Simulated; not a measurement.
# Charge states of F_i in NaAsF₆

An F interstitial, placed in a void with 6 neighbours (F_i) in NaAsF₆ (R3̄), in a supercell of 64 atoms. The total energies were computed with PBEsol. Formation energies are given with chemical potentials of the pure elements. For F this is the F-rich limit, where the defect costs the least; other conditions shift all charge states alike. The solid line is the lowest formation energy, dotted lines continue each charge state, and the slope is the charge.

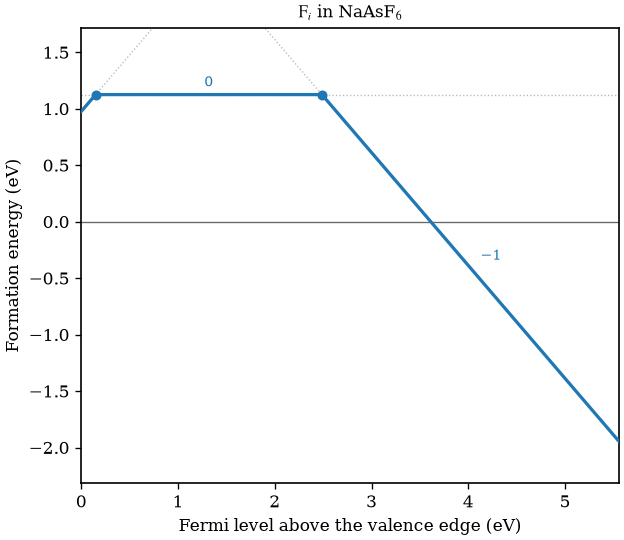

## Read from the plot

1. Which charge state is the lowest with the Fermi level 1.1 eV above the valence edge, and what does the defect cost there?
2. Where is the level ε(0/−1)?
3. Does it act as a donor or an acceptor when the Fermi level is in the middle of the gap?

## Answers

1. 0, at 1.13 eV.
2. 2.49 eV above the valence edge, which is 3.07 eV below the conduction edge.
3. As an acceptor: it is negatively charged.

Levels within about 0.2 eV of a band edge can't be told from shallow ones in a cell of 64 atoms. Where a line runs below zero the crystal would take up the defect until the Fermi level has moved. Charge states from +1 to −1 were run. Only this site was run; in some charge states another one may be lower. Charged states carry corrections for the periodic images and the potential's zero, of up to 0.58 eV. The gap of 5.56 eV is that of PBEsol, which is as a rule too small; with a hybrid functional levels can move by an eV or more too. The host's structure is taken as given; whether NaAsF₆ has it at room conditions isn't tested.

Wall times in the study that this comes from, which may hold more runs than are used here, all on 4 threads of Arm Neoverse V2, shared host:

| run | level | formula | atoms | charge | k-mesh | cutoff | runs | wall time |
| --- | --- | --- | --- | --- | --- | --- | --- | --- |
| relaxation of atoms | PBEsol | Na8As8F49 | 65 | -1 | 1×1×1 | 420 eV | 1 | 5.6 min |
| relaxation of atoms | PBEsol, spin-polarised | Na8As8F49 | 65 | 0 | 1×1×1 | 420 eV | 1 | 8.8 min |
| relaxation of atoms | PBEsol | Na8As8F49 | 65 | +1 | 1×1×1 | 420 eV | 1 | 7.6 min |
| relaxation of atoms | PBEsol, spin-polarised | Na8As8F49 | 65 | -1 | 1×1×1 | 420 eV | 1 | 10 min |
| relaxation of atoms | PBEsol, spin-polarised | Na8As8F49 | 65 | +1 | 1×1×1 | 420 eV | 1 | 14 min |
| relaxation of atoms and bands | PBEsol | NaAsF6 | 8 | 0 | 2×2×2 | 420 eV | 1 | 7.3 s |
| SCF, from a saved state | PBEsol | Na8As8F49 | 65 | -1 | 2×2×2 | 420 eV | 1 | 79 s |
| SCF, from a saved state | PBEsol, spin-polarised | Na8As8F49 | 65 | 0 | 2×2×2 | 420 eV | 4 | 3.4 to 7.1 min each |
| SCF and fields at the nuclei, from a saved state | PBEsol, spin-polarised | Na8As8F49 | 65 | 0 | 2×2×2 | 420 eV | 1 | 3.4 min |
| SCF, from a saved state | PBEsol | Na8As8F49 | 65 | +1 | 2×2×2 | 420 eV | 1 | 83 s |
| SCF and fields at the nuclei, from a saved state | PBEsol, spin-polarised | Na8As8F49 | 65 | -1 | 2×2×2 | 420 eV | 1 | 2.9 min |
| SCF and fields at the nuclei, from a saved state | PBEsol, spin-polarised | Na8As8F49 | 65 | +1 | 2×2×2 | 420 eV | 1 | 3.3 min |
| SCF and bands | PBEsol | NaAsF6 | 8 | 0 | 4×4×4 | 420 eV | 1 | 7.2 s |
| place-levels (post-processing) | PBEsol | Na8As8F49 | 65 | 0 | – | – | 1 | 0.56 s |

Each time is that of one step. Some steps read the files of earlier runs, which need not all be listed here.
